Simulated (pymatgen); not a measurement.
# Simulated X-ray powder pattern of BaH₂

BaH₂ is orthorhombic, space group Pnma (No. 62). This is a computed pattern, not a measured one: kinematic X-ray intensities for Cu Kα₁ radiation (1.5406 Å) from 5° to 55°, with the atoms at rest and neutral spherical atoms. Lines under 1 % of the strongest are left out.

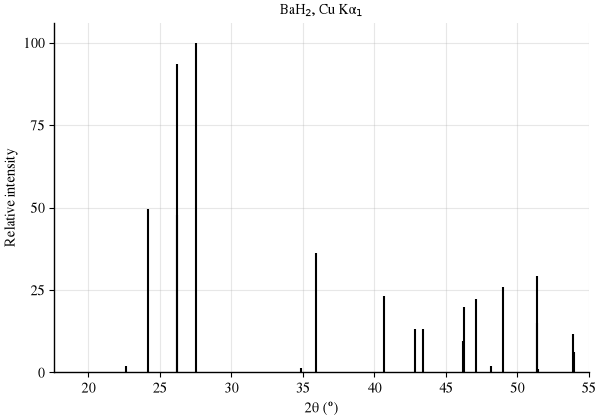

**Where would the line at 51.38° stand with Mo Kα radiation (0.71073 Å)?** The spacing stays at 1.777 Å, so sin θ = 0.71073 / (2 × 1.777) = 0.2000 and 2θ = 23.1°.

**What d belongs to the highest line, at 2θ = 27.53°?** d = λ / (2 sin θ) = 1.5406 / (2 × sin 13.765°) = 3.237 Å; the planes are (111).

The run (pymatgen, X-ray powder pattern, BaH2) took 2.8 s on 1 thread of Arm Neoverse N1, shared host.
